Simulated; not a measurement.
# Density of states and valence spectrum of SnI₂O₆F₂

SnI₂O₆F₂ in the monoclinic space group P2₁, with a = 5.436 Å, b = 9.910 Å, c = 6.281 Å and β = 105.4°. Computed with PBEsol (a plane-wave cutoff of 420 eV and 4 × 2 × 4 k-points); the density of states was taken on 8 × 4 × 6 k-points. Each shell's density of states is weighted with its atomic cross section and its angular factor (linearly polarised light, analyser at 0°) and broadened (Gaussian of 0.45 eV, Lorentzian of 0.05 eV growing by 0.05 eV per eV of depth).

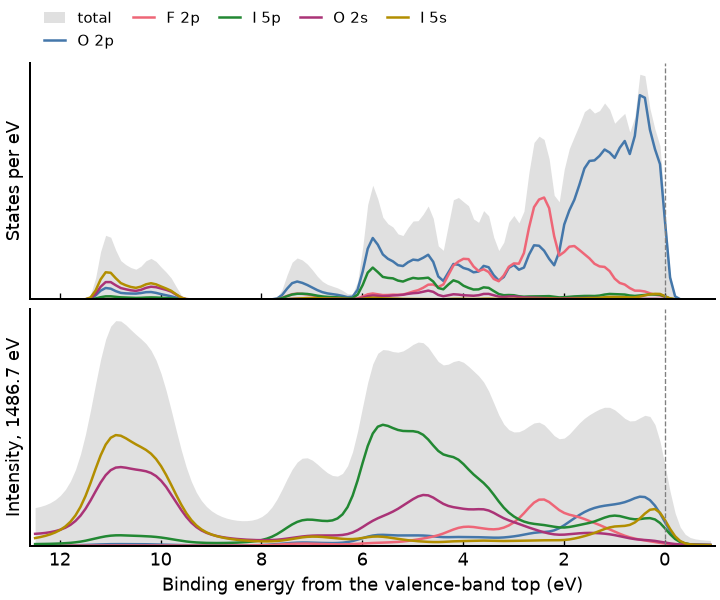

Of the filled states in the plot 57 % are O 2p, but they give 9 % of the intensity that these states yield at 1486.7 eV, since their cross section per electron is small. Other strong lines lie outside the plot: O 2s at 17.0 eV and Sn 4d at 19.6 eV. Measured levels of such inner shells lie deeper. Spin–orbit coupling, left out here, splits the Sn 4d line.

The levels are Kohn–Sham ones, so measured peaks can lie elsewhere, and satellites and background are missing. Spin–orbit coupling is left out; with I it would split and shift some states.

The run (SCF, bands and DOS, PBEsol, SnI2O6F2, 22 atoms, k-mesh 4×2×4, cutoff 420 eV, dense mesh 8×4×6) took 4.7 min on 4 threads of Arm Neoverse V2, shared host.
